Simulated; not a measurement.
# How the lattice of BP takes up heat

BP, cubic, space group F4̄3m (No. 216); a = 4.491 Å. The phonons behind the curve were computed with LDA from force constants that density-functional perturbation theory gave on 4 × 4 × 4 wavevectors (a plane-wave cutoff of 420 eV and 12 × 12 × 12 k-points), at the computed lattice constants.

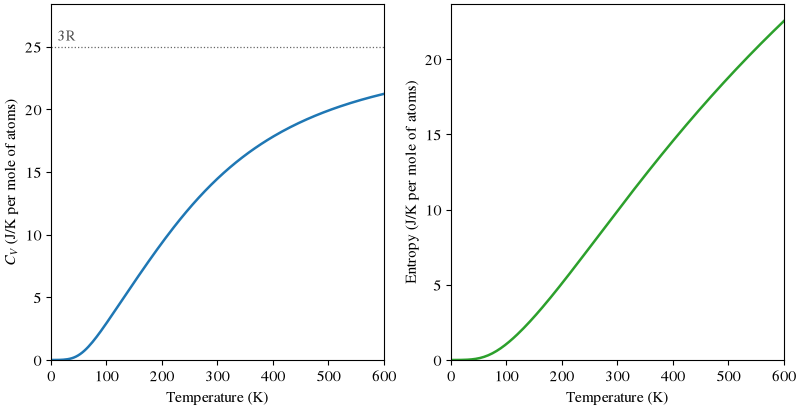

At 300 K the heat capacity is 14.5 J/K per mole of atoms, 58 % of the classical 3R = 24.9. Half of 3R is reached at 257 K. The highest phonon frequency is 829 cm⁻¹, which corresponds to 1192 K: far below that temperature the stiffest modes are hardly excited. The vibrational entropy at 300 K is 9.9 J/K per mole of atoms. All of this is harmonic, at constant volume.

Measured cost: 34 s on 4 threads of Intel Xeon Platinum 8488C (Sapphire Rapids), shared host (DFPT phonons, LDA, BP, 2 atoms, k-mesh 12×12×12, cutoff 420 eV, q-mesh 4×4×4).
